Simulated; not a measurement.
# Single-point calculation, with input and output: C3H9NOW (charge +4)

The run: single-point calculation of C3H9NOW, charge +4. Method and program: UKS wB97/def2-SVP.

Some settings of this run were made unusual or wrong on purpose. The geometry comes from this level: PBE0-D4/def2-TZVP.

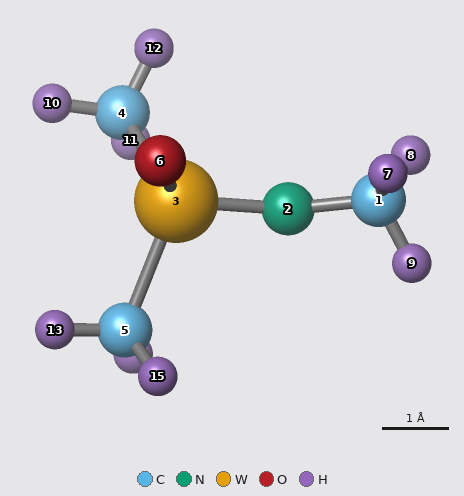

The structure (ball-and-stick view, seen at a tilt; atoms are numbered from 1 in the order of the input). Sticks mark near contacts.

## Input file
```yaml
crystal:
  periodic: [false, false, false]
  atoms:
    - {symbol: C, position_ang: [-0.935421, -1.818300, 1.614748]}
    - {symbol: N, position_ang: [-0.504443, -0.888109, 0.633235]}
    - {symbol: W, position_ang: [0.418915, 0.493680, 0.094088]}
    - {symbol: C, position_ang: [1.719530, -0.212850, -1.425202]}
    - {symbol: C, position_ang: [-0.990401, 1.923766, -0.589800]}
    - {symbol: O, position_ang: [1.331730, 1.149130, 1.378466]}
    - {symbol: H, position_ang: [-0.476003, -1.621100, 2.590010]}
    - {symbol: H, position_ang: [-0.676802, -2.838171, 1.311522]}
    - {symbol: H, position_ang: [-2.023305, -1.772344, 1.730345]}
    - {symbol: H, position_ang: [2.351749, 0.607737, -1.782737]}
    - {symbol: H, position_ang: [1.121559, -0.594660, -2.260448]}
    - {symbol: H, position_ang: [2.371782, -1.021292, -1.086879]}
    - {symbol: H, position_ang: [-0.469444, 2.832090, -0.912971]}
    - {symbol: H, position_ang: [-1.542294, 1.505679, -1.439273]}
    - {symbol: H, position_ang: [-1.719254, 2.204046, 0.174195]}
basis:
  gaussian: {orbitals: def2-SVP}
total_charge: 4
magnetization: {spin_polarized: true, initial_magnetization: 0}
hamiltonian: {xc: {name: wB97}}
scf: {lower_state_search: off}
```

Hardware: 4 threads of Arm Neoverse V1, 23 GiB of memory available, shared host.

Launch command:
```bash
dft run in.yaml --threads 4 --pin off --events-out ev --progress --plain --max-ram 11315MiB
```

## What the program printed
```
Functional definition: wB97
  name "wB97"
  cite "Chai & Head-Gordon, J. Chem. Phys. 128, 084106 (2008) doi:10.1063/1.2834918"
  cite "Becke, J. Chem. Phys. 107, 8554 (1997) doi:10.1063/1.475007"
  parameter omega = 0.4/bohr
  parameter cx1 = 1.13116
  parameter cx2 = -2.74915
  parameter cx3 = 12.0900
  parameter cx4 = -5.71642
  parameter css1 = -2.55352
  parameter css2 = 11.8926
  parameter css3 = -26.9452
  parameter css4 = 17.0927
  parameter cos1 = 3.99051
  parameter cos2 = -17.0066
  parameter cos3 = 1.07292
  parameter cos4 = 8.88211
  # The coefficients of nought are those of the uniform gas.
  exchange = spin_sum(e_x_unif_sr(omega)*poly(b97_u_x, 1, cx1, cx2, cx3, cx4)) + exact_x_lr(omega)
  correlation = spin_sum(e_c_pw_same_spin*poly(b97_u_same, 1, css1, css2, css3, css4))
      + integral(e_c_pw_opposite_spin*poly(b97_u_opposite, 1, cos1, cos2, cos3, cos4))
these checks for a lower state are left out or cut short: stability, starts, cluster_reference, orbital_swaps, neighbouring_geometries, increment
1618 factors; their error is unknown
519 factors; integrals over basis functions are off by at most 1.7e-5 eV
mean field evaluation 1: about -8505.5018 eV, gradient 8.8e1 eV
mean field evaluation 2: about -8363.3904 eV, gradient 1.5e2 eV
mean field evaluation 4: about -8538.8698 eV, gradient 2.1e1 eV
mean field evaluation 8: about -8541.6326 eV, gradient 2.0e0 eV
mean field evaluation 16: about -8541.6914 eV, gradient 2.3e-1 eV
mean field evaluation 32: about -8541.6925 eV, gradient 3.6e-4 eV
mean field -8543.03916661 eV, -313.9508986931 hartree, gradient 3.4e-6 eV, S^2 1.916937; 0 other end points of the search recorded, 0 dependent functions left out
reference -8543.03915396 eV, -313.9508982283 hartree; 26, 26 occupied and 121, 121 virtual orbitals, 1618 factors
Total energy: -8543.03915396 eV, -313.9508982283 hartree
Checks for a lower state left out: stability, starts, cluster_reference, orbital_swaps, neighbouring_geometries, increment
```

## What the run reported

```tsv
quantity	value
outcome	converged
total energy	−8543.0392 eV
⟨S²⟩	1.917
wall time	15 s (CPU time 56 s)
peak memory	0.67 GiB
```

This input holds a deliberate fault: charge. The run converged all the same; its numbers are those of the faulty input and shouldn't be used. ⟨S²⟩ is 1.92 against 0.00 for a pure state: the solution is spin-contaminated.
